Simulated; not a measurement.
# Optical response of a layer of BeI2 (model structure), part 2 of 2

Wanted: the polarisability per area and the absorbance of a BeI2 (model structure) sheet. The cell was made here by substitution or stacking, whether or not such a phase is known.

DFT, PBE, plane-wave PAW, default files, scalar-relativistic, independent-particle optical response without local fields.

So far: Set-up; Relaxation.

## 3. Ground state and bands

First the ground state: is it a metal or has it a gap?

This step: DFT, PBE, plane-wave PAW, default files, scalar-relativistic, ground state.

The cell differs from the one that the last finished run ended in (c 30.015 → 18.030 Å).

input.yaml

```yaml
crystal:
  lattice:
    - [3.8481750581, 0.0, 0.0]
    - [-1.924087529, 3.3326173585, 0.0]
    - [0.0, 0.0, 18.03]
  atoms:
    - { symbol: I, position: [0.0, 0.0, 0.5839331764] }
    - { symbol: I, position: [0.6666666667, 0.3333333333, 0.4160668236] }
    - { symbol: Be, position: [0.3333333333, 0.6666666667, 0.5] }
kpoints:
  mp_grid: { grid: [8, 8, 1] }
  band_path:
    path:
      - [0.0, 0.0, 0.0]
      - [0.5, 0.0, 0.0]
      - [0.33333333, 0.33333333, 0.0]
      - [0.0, 0.0, 0.0]
    npoints: 20
scf:
  occupations: { method: fermi_dirac, width: 0.05 }
  n_extra_bands: 7
hamiltonian:
  xc: pbe
  pseudopotentials: { kind: paw }
output:
  forces: true
  stress: true
  populations: true
  write_bands: true
  write_density: true
  write_potential: true
  elf: true
  volumetric_format: npy
```

The run is started by

```
$ dft run input.yaml --threads 4 --pin off --max-ram 8192MiB --backend cpu --events-out ev --progress --plain --runs-dir out
```

Numbers of over 12 decimals in the logs are rounded to 6 here.

What it wrote:

```text
[...]
Crystal: 3 atoms, lattice volume = 231.226 Å³
Basis set: ecut = 420 eV, 4501 PW (Γ), exchange–correlation on 54×54×250 points (8 copies of the dense FFT grid, shifted against one another)
Bands: 25, of which v1, the nominal top of the filled ones, is band 18 counted from 1 (17 counted from 0)
Symmetry: 12 space group operations
[...]
k-points: 10 of 64
[...]
SCF iter   1: F=—  HF=-15119.458444 eV  |F-HF|=—  |Δ(HF+E_count)|=         —  Δρ=1.04e-3  dr2=1.07e-2  ethr=1.77e-3  ⟨swp⟩=12.2  Hψ=1742  notcnv=0  defer=4
[...]
SCF iter   6: F=-15119.458071 eV  HF=-15119.458071 eV  |F-HF|=1.51e-9  |Δ(HF+E_count)|=   2.18e-6  Δρ=2.10e-6  dr2=1.37e-8  ethr=2.78e-10  ⟨swp⟩=18.2  Hψ=1989  notcnv=0
SCF 1 converged in 6 iterations: F = -15119.458071 eV  dr2 = 1.37e-8
[...]
NSCF: frozen V_eff on 61 k-points
SCF converged after 6 iterations
Free energy (F): -15119.458071 eV
[...]
Internal energy: -15119.458071 eV  (E = F + TS)
E sigma→0 (E₀):  -15119.458071 eV
Fermi energy:    -0.096579 eV
[...]
--- Forces (eV/Å), atoms counted from 1 ---
  atom   1  I      0.00000000     0.00000000    -0.00132090
  atom   2  I      0.00000000    -0.00000000     0.00132090
  atom   3  Be     0.00000000     0.00000000     0.00000000
  max |Σ_I F_I| component: 4.63e-18 eV/Å
--- Stress (GPa, compression-positive) ---
        0.011769       0.000000       0.000000
       -0.000000       0.011769      -0.000000
        0.000000      -0.000000      -0.002744
  P = ⅓ Tr σ = 0.0069 GPa (0.069 kbar)
--- Band table (eV; the first three rows and the last of 10) ---
  k-point 0: bands = [... 14 lower, -1.5934, -1.5934, -1.5716, -1.5716, 2.5544, 2.6929, 3.3195, 3.3195, ... 3 higher]
  k-point 1: bands = [... 14 lower, -2.3348, -2.1547, -2.0735, -1.3692, 2.7460, 3.1568, 3.6228, 3.6657, ... 3 higher]
  k-point 2: bands = [... 14 lower, -3.2381, -2.7797, -2.2273, -1.5203, 1.9964, 3.6464, 4.1926, 4.1990, ... 3 higher]
  k-point 9: bands = [... 14 lower, -4.7737, -4.0881, -2.5418, -2.2481, 2.1644, 4.0162, 4.4500, 5.0644, ... 3 higher]
--- Löwdin populations: 3 sites ---
  site symbol       q [e]
     0      I     17.4371
     1      I     17.4371
     2     Be      0.6821
  spilling = 0.012325 (of n_electrons = 36.000000)
```

It took 3.5 s on 4 threads of Arm Neoverse V2, shared host; peak memory 0.53 GiB; 11 s of CPU time.

Numbers from this step:

| Property | Result |
| --- | --- |
| free energy | -15119.4581 eV |
| Fermi energy | -0.09658 eV |
| gap by band count | 2.509 eV |
| electrons | 36 |
| symmetry operations | 12 |
| gap on the k-mesh | 2.509 eV |
| gap on the path | 2.509 eV |
| least direct gap on the path | 2.987 eV |

There is a gap, 2.51 eV on the path, so no carriers' term is needed.

The electronic bands at the labelled points (eV, zero at the Fermi level; v1 is the highest filled band, c1 the lowest empty one):

```tsv
point	v4	v3	v2	v1	c1	c2	c3	c4
Γ	-1.50	-1.50	-1.48	-1.48	2.65	2.79	3.42	3.42
M	-3.41	-3.28	-2.19	-1.75	1.24	3.35	4.39	4.42
K	-4.86	-4.29	-2.30	-2.30	2.28	4.41	4.41	5.13
Γ	-1.50	-1.50	-1.48	-1.48	2.65	2.79	3.42	3.42
```

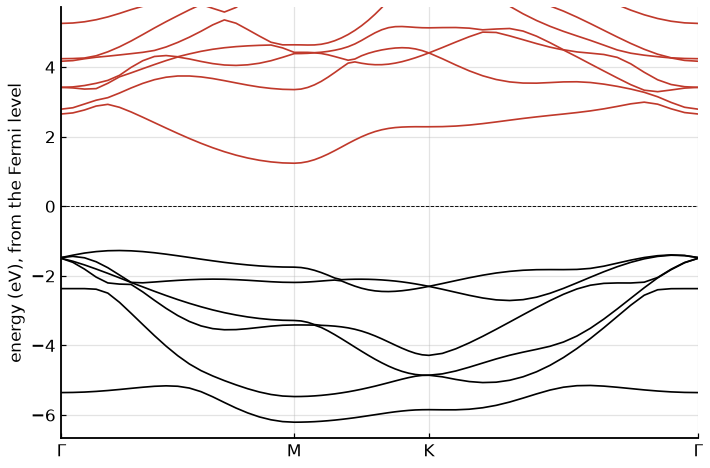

Electronic bands along the path; lines of filled and empty bands in two colours.

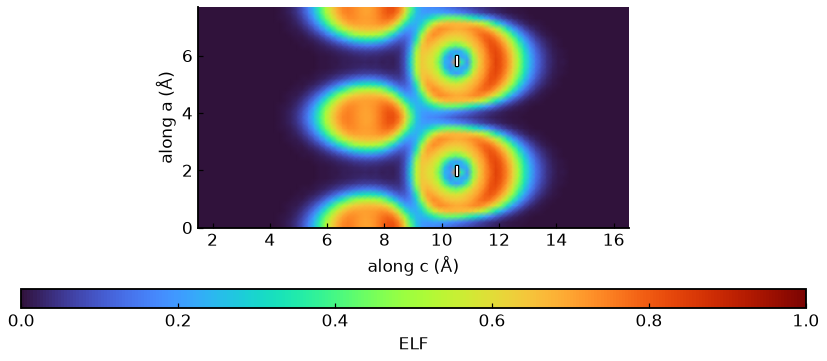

ELF in the ca plane at fractional y = 0.000, with atoms of I within 0.2 Å of it. It is the smooth field of the valence electrons, not physical close to the nuclei. The map starts off the cell's origin, so that atoms lie inside it. The far vacuum is left out of the map.

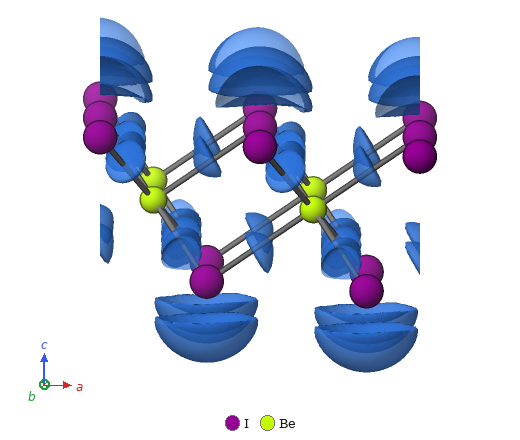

Surface of ELF = 0.76. 2×2×1 cells are drawn. Bonds to atoms that aren't drawn are left out.

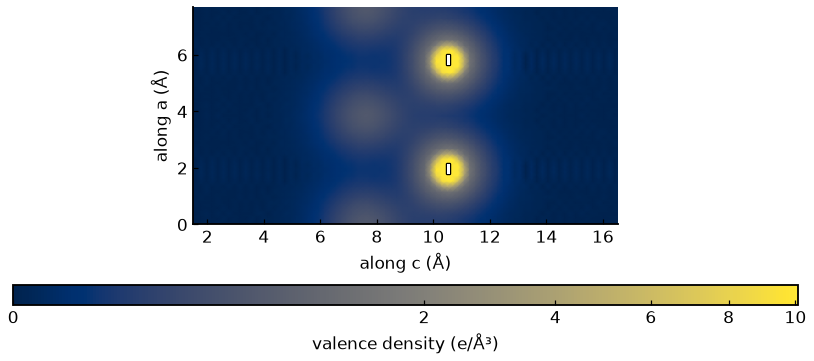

Valence density in the ca plane at fractional y = 0.000, with atoms of I within 0.2 Å of it. It is the smooth field of the valence electrons, not physical close to the nuclei. The map starts off the cell's origin, so that atoms lie inside it. The colour scale is stretched toward low values. The far vacuum is left out of the map.

## 4. Spectrum

The spectrum is a sum over vertical transitions between filled and empty bands at the fixed density, so many empty bands are needed.

This step: DFT, PBE, plane-wave PAW, default files, scalar-relativistic, independent-particle optical response without local fields.

input.yaml, the sections that differ from step 3:

```yaml
kpoints:
  mp_grid: { grid: [8, 8, 1] }
scf:
  occupations: { method: fixed }
output:
  optics:
    e_range: [0, 20]
    de: 0.05
    sigma: 0.1
    nscf_kmesh: { grid: [15, 15, 1] }
    bands: { spectra_wanted_up_to: 20 }
# crystal, hamiltonian: as in step 3
```

What it wrote:

```text
[...]
Crystal: 3 atoms, lattice volume = 231.226 Å³
Basis set: ecut = 420 eV, 4501 PW (Γ)
Bands: 22, of which v1, the nominal top of the filled ones, is band 18 counted from 1 (17 counted from 0)
Symmetry: 12 space group operations
[...]
k-points: 10 of 64
[...]
SCF iter   1: F=—  HF=-15119.458778 eV  |F-HF|=—  |Δ(HF+E_count)|=         —  Δρ=1.04e-3  dr2=1.07e-2  ethr=1.77e-3  ⟨swp⟩=6.7  Hψ=1131  notcnv=0  defer=19
[...]
SCF iter   9: F=-15119.458165 eV  HF=-15119.458165 eV  |F-HF|=7.28e-12  |Δ(HF+E_count)|=  4.37e-11  Δρ=1.31e-8  dr2=5.43e-13  ethr=1.00e-12  ⟨swp⟩=11.6  Hψ=1182  notcnv=0
SCF 1 converged in 9 iterations: F = -15119.458165 eV  dr2 = 5.43e-13
[...]
output.optics: what the bands over the 91 summed would add to eps1, eps2 and the energy-loss function is held between a lower and an upper bound (5 Lanczos steps). eps1, eps2 and their loss function (loss_summed_bands) are given on every row as the summed bands alone make them. Along an axis, on a row where the two bounds hold the loss function to about 1 % of the greater of itself and 0.5 % of |1/eps|, its cell (loss_completed) is given, with the completed eps1 and eps2 that it is formed of (a cell that is left empty reads nan in the table and null in the record). The two bounds hold it so along every axis on all 401 rows up to 20.000 eV. [rest of the remark cut]
SCF converged after 9 iterations
Free energy (F): -15119.458165 eV
[...]
Internal energy: -15119.458165 eV  (E = F + TS)
E sigma→0 (E₀):  -15119.458165 eV
Fermi energy:    -1.369147 eV
[...]
--- Band table (eV; the first three rows and the last of 10) ---
  k-point 0: bands = [... 14 lower, -1.5934, -1.5934, -1.5715, -1.5715, 2.5548, 2.6931, 3.3196, 3.3196]
  k-point 1: bands = [... 14 lower, -2.3347, -2.1547, -2.0734, -1.3691, 2.7460, 3.1574, 3.6229, 3.6661]
  k-point 2: bands = [... 14 lower, -3.2381, -2.7797, -2.2272, -1.5203, 1.9965, 3.6468, 4.1927, 4.1999]
  k-point 9: bands = [... 14 lower, -4.7737, -4.0881, -2.5418, -2.2480, 2.1644, 4.0163, 4.4502, 5.0646]
```

Run time: 33 s. Hardware: 4 threads; peak memory 1.4 GiB; 2.1 min of CPU time.

Read-outs, printed or worked out from the files:

| Item | Value |
| --- | --- |
| static polarisability along x | 3.026 Å |
| onset (0.5 % absorbance, or the direct gap if higher) | 3.151 eV |
| strongest absorbance peak | 5.235 eV |
| peak absorbance | 25.80 % |
| least direct gap on the mesh | 2.997 eV |
| bands summed | 91 |
| spectra valid up to | 25.90 eV |
| program's estimate of the k-sum error in Im epsilon | 0.05 % |
| electrons in the f-sum | 25.99 |

The absorbance of the free sheet, E ∥ x or y has structure finer than the step of the table below, so its rows give means over 1 eV, whole bins alone (the curve runs from 0 to 20 eV). Peaks (eV: height): 4.8: 24.6, 5.2: 25.7, 6.5: 21.0, 9.0: 13.2, 10.5: 9.41.

The absorbance of the free sheet, E ∥ x or y by photon energy; means over each step:

```tsv
photon energy (eV)	absorbance of the free sheet, E ∥ x or y (%)
2	0
3	0.384
4	4.50
5	21.5
6	18.0
7	13.5
8	8.62
9	9.93
10	7.03
11	7.42
12	5.44
13	4.08
14	3.44
15	3.02
16	2.53
17	2.44
18	1.97
19	1.51
```

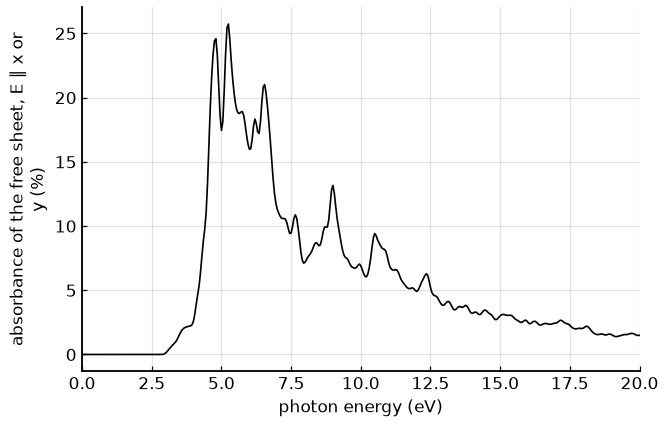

Absorbance of the free sheet, E ∥ x or y, plotted against photon energy.

The Im polarisability per area, E ∥ x or y has structure finer than the step of the table below, so its rows give means over 1 eV, whole bins alone (the curve runs from 0 to 20 eV). Peaks (eV: height): 4.8: 11.1, 5.2: 10.7, 6.5: 6.50.

Table of Im polarisability per area, E ∥ x or y by photon energy; means over each step:

```tsv
photon energy (eV)	Im polarisability per area, E ∥ x or y (Å)
2	0
3	0.184
4	1.84
5	8.87
6	5.84
7	3.64
8	1.87
9	1.95
10	1.19
11	1.16
12	0.755
13	0.516
14	0.401
15	0.327
16	0.255
17	0.232
18	0.176
19	0.127
```

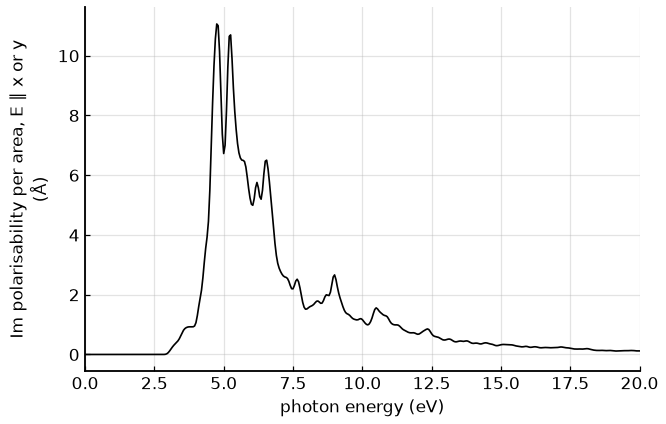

Im polarisability per area, E ∥ x or y, plotted against photon energy.

Table of Re polarisability per area, E ∥ x or y by photon energy:

```tsv
photon energy (eV)	Re polarisability per area, E ∥ x or y (Å)
0	3.03
1	3.13
2	3.49
3	4.60
4	6.93
5	2.94
6	-0.912
7	-2.86
8	-1.52
9	-1.35
10	-1.25
11	-1.39
12	-1.03
13	-0.962
14	-0.823
15	-0.672
16	-0.631
17	-0.529
18	-0.492
19	-0.442
20	-0.386
```

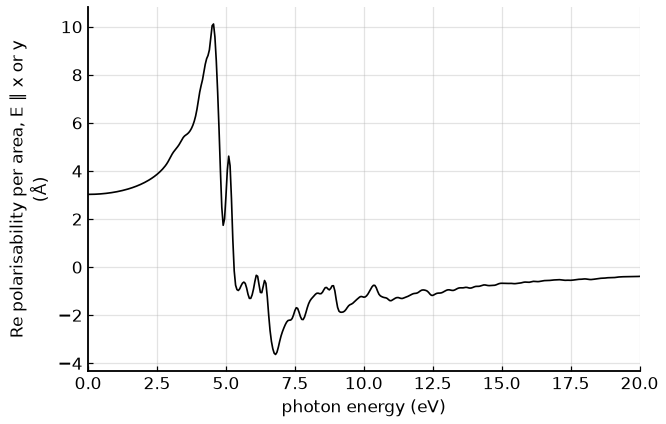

Re polarisability per area, E ∥ x or y against photon energy.

## 5. Static response with local fields

A static field by perturbation theory: the induced potential is included, and the Born charges come with it.

This step: DFT, PBE, plane-wave PAW, default files, scalar-relativistic, static field response by perturbation theory with local fields.

input.yaml, the sections that differ from step 4:

```yaml
crystal:
  lattice:
    - [3.8481750581, 0.0, 0.0]
    - [-1.924087529, 3.3326173585, 0.0]
    - [0.0, 0.0, 18.03]
  atoms:
    - { symbol: I, position: [0.0, 0.0, 0.5839331764] }
    - { symbol: I, position: [0.6666666667, 0.3333333333, 0.4160668236] }
    - { symbol: Be, position: [0.3333333333, 0.6666666667, 0.5] }
  periodic: [true, true, false]
dielectric: {}
# kpoints, scf, hamiltonian: as in step 4
# output: removed
```

What it wrote:

```text
[...]
Warning: crystal.symmetry: narrowed to the stabiliser of the run's FFT grids — unitary ops 12 → 6. A dielectric: run reduces its k-points by its symmetry operations and, unless it solves one direction alone, fills in the field directions that it does not solve by them, which is exact only for operations that map its FFT grids onto themselves: under any other, a row that it fills in would bear another direction's share of the grids' error, or an atom's Born charges a like atom's. Excluded: 6 operations. The run can therefore solve more perturbations, solve them on more k-points, or both, and cost more. [rest of the remark cut]
[...]
Crystal: 3 atoms, lattice volume = 382.853 Å³
Basis set: ecut = 420 eV, 7503 PW (Γ), exchange–correlation on 54×54×400 points (8 copies of the dense FFT grid, shifted against one another)
Bands: 22, of which v1, the nominal top of the filled ones, is band 18 counted from 1 (17 counted from 0)
Symmetry: 12 space group operations
k-points: 21 of 64 (irreducible under 2 space group operations, time reversal used)
[...]
SCF iter   1: F=—  HF=-15119.460063 eV  |F-HF|=—  |Δ(HF+E_count)|=         —  Δρ=7.77e-4  dr2=9.54e-3  ethr=1.77e-3  ⟨swp⟩=9.3  Hψ=2800  notcnv=0  defer=42
[...]
SCF iter   8: F=-15119.458074 eV  HF=-15119.458074 eV  |F-HF|=1.69e-9  |Δ(HF+E_count)|=  7.37e-10  Δρ=1.54e-7  dr2=5.00e-11  ethr=1.00e-12  ⟨swp⟩=17.5  Hψ=4017  notcnv=0
SCF 1 converged in 8 iterations: F = -15119.458074 eV  dr2 = 5.00e-11
[...]
DFPT response loops at Γ: preconditioner auto → none (the input reference at scf.mixing.eps_inf says where Resta's filter doesn't serve); β = 0.50; Broyden in place of MSR1
── the response to a field inside a basis, on 8×8×1 k-points: an SCF that follows is theirs, and a resumed run solves both again ──
Bands: 19, of which v1, the nominal top of the filled ones, is band 18 counted from 1 (17 counted from 0)
k-points: 20 of 64 (irreducible under 2 space group operations, time reversal used)
[...]
Eigensolver: Dense (20 Hₖ)
SCF iter   1: F=—  HF=-15119.454553 eV  |F-HF|=—  |Δ(HF+E_count)|=         —  Δρ=3.12e-5  dr2=1.42e-6  ethr=1.00e-1
[...]
SCF iter   4: F=-15119.454556 eV  HF=-15119.454556 eV  |F-HF|=1.36e-9  |Δ(HF+E_count)|=   5.20e-8  Δρ=1.19e-6  dr2=6.12e-9  ethr=9.08e-10
SCF 1 converged in 4 iterations: F = -15119.454556 eV  dr2 = 6.12e-9
[...]
SCF converged after 8 iterations
Free energy (F): -15119.458074 eV
[...]
Internal energy: -15119.458074 eV  (E = F + TS)
E sigma→0 (E₀):  -15119.458074 eV
Fermi energy:    -5.824920 eV
[...]
--- Band table (eV; the first three rows and the last of 21) ---
  k-point 0: bands = [... 14 lower, -6.0491, -6.0491, -6.0273, -6.0273, -1.9003 (-1.9003°), -1.7628, -1.1362, -1.1362]
  k-point 1: bands = [... 14 lower, -6.7905, -6.6104, -6.5292, -5.8249, -1.7097 (-1.7097°), -1.2964 (-1.2964°), -0.8329, -0.7874]
  k-point 2: bands = [... 14 lower, -7.6938, -7.2355, -6.6830, -5.9760, -2.4592, -0.8083 (-0.8083°), -0.2630, -0.2610]
  k-point 20: bands = [... 14 lower, -8.9416, -8.0894, -7.2429, -6.4716, -2.1301, -0.9098, 0.4420, 0.5410]
  ° read free of the cell's end (the report's vacuum.weakly_bound_levels)
--- Dielectric response (ions clamped): 3 representative field directions + reference, inside a basis on a mesh of 64 k-points (Σ response iterations 15) ---
  ε∞ (high-frequency dielectric tensor):
        2.142922     0.000000    -0.000000
        0.000000     2.142922     0.000000
       -0.000000     0.000000     1.176219
  α∞ (the layer's polarisability for a field applied outside it; Å, Gaussian; ε∞ is over the cell's 29.853 Å):
        2.715180     0.000000    -0.000000
        0.000000     2.715180     0.000000
       -0.000000     0.000000     0.418635
  Born effective charges Z* (e; rows j = field, columns β = displacement):
    site 0:
        -1.47748   -0.00000    0.00000
         0.00000   -1.47748    0.00000
         0.00000    0.00000   -0.16400
    site 1:
        -1.47748   -0.00000    0.00000
        -0.00000   -1.47748    0.00000
         0.00000   -0.00000   -0.16400
    site 2:
         2.95496    0.00000   -0.00000
        -0.00000    2.95496   -0.00000
        -0.00000   -0.00000    0.32800
  Z* charge neutrality: 1.082e-2 e pre-enforcement
  solved inside a basis spanned on kpoints, on 8×8×1 k-points, its susceptibility summed on 12×12×1: ε∞ is read to err by 5.0e-3, Z* by 2.7e-2 e (field_mesh: kpoints solves on kpoints); Z* is corrected for what the basis lacks
```

Run time: 48 s. Hardware: 4 threads; peak memory 1.4 GiB.

Read-outs, printed or worked out from the files:

* static polarisability along x: 2.715 Å

Polarisability per area with local fields (Å):

```
2.72 0.00 0.00
0.00 2.72 0.00
0.00 0.00 0.42
```

Diagonal elements. Born, by row:

```tsv
atom	Z*xx (e)	Z*yy (e)	Z*zz (e)
I1	-1.477	-1.477	-0.164
I2	-1.477	-1.477	-0.164
Be3	2.955	2.955	0.328
```

The principal values of the polarisability per area with local fields are 0.42, 2.72 and 2.72 Å.

## 6. What came out

```
gap on the path                                                   : 2.51 eV
least direct gap on the path                                      : 2.99 eV
static polarisability along x                                     : 3.03 Å
onset (0.5 % absorbance, or the direct gap if higher)             : 3.15 eV
strongest absorbance peak                                         : 5.23 eV
peak absorbance                                                   : 25.8 %
static polarisability along x (static response with local fields) : 2.72 Å
```

What this shows: At this level (PBE, independent particles) the BeI2 sheet has a static in-plane polarisability of 3.03 Å (2.72 Å with local fields) and absorbs 0.0 % of green light at normal incidence. The gap is indirect (2.51 eV), so absorption without phonons can begin only at the direct gap of 2.99 eV. In the base run the highest peak of the absorbance is 25.8 % of normally incident light, at 5.23 eV (E ∥ x, up to 20 eV). With local fields and the functional's kernel the static response is 2.72 against 3.03 for independent particles (-10 %). In the base spectrum excitons and phonon-assisted transitions are missing, and so are local fields; PBE gaps are as a rule too small, which pulls the onset down and the polarisability up. In the base run ε includes the program's bounded estimate of what the bands above those summed add. Spin-orbit coupling is left out although heavy atoms are present. In the base run the cell is 18.0 Å high, and the in-plane polarisability is (ε − 1) times that height over 4π; a run in another cell uses its own height.

[Logs are printed without paths, hosts, clocks, repeated set-up lines and the standing remarks that a program may print on its own settings, such as how far it seeks lower states.]

[Hosts, paths, dates, database ids (printed as entryN), source tags and the programs' standing remarks are cut or masked in the printed files.]
